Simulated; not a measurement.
# Mo on the Na site in Na₂MoO₄: how the atoms around it move

Mo on the Na site in Na₂MoO₄, a crystal with space group Fd3̄m: neutral, in a supercell of 56 atoms whose total spin moment was set to 1 μB. The atoms were relaxed with PBEsol.

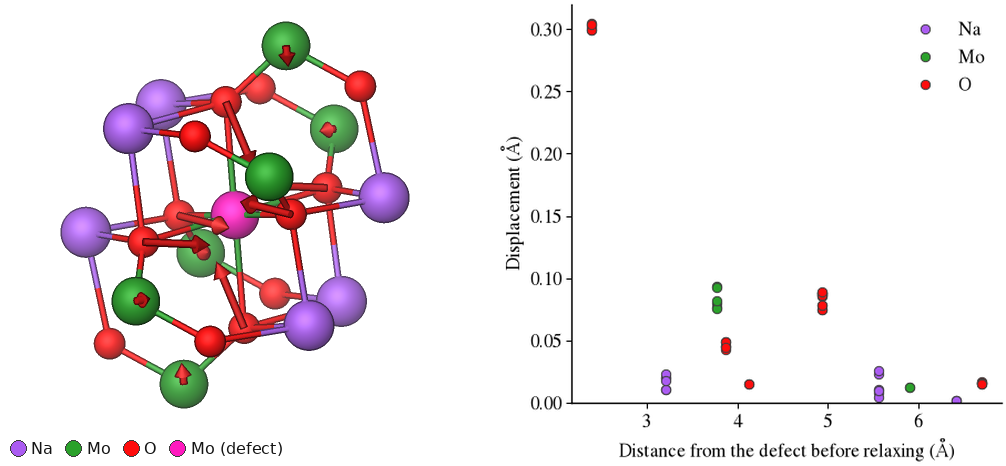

Left: the surroundings of the defect before relaxing, with arrows 5 times as long as the displacements. Right: how far each other atom moves.

The nearest neighbours of the Mo atom are six O. Their distance from it shrinks from 2.39 to 2.11 Å on average. The largest displacement of another atom is 0.30 Å; beyond 4.5 Å, half the shortest distance between a defect and its periodic image, no atom moves by more than 0.09 Å.

Run time: 2.8 min on 4 threads of Arm Neoverse V2, shared host (relaxation of atoms, PBEsol, spin-polarised, Na15Mo9O32, 56 atoms, k-mesh 1×1×1, cutoff 420 eV).
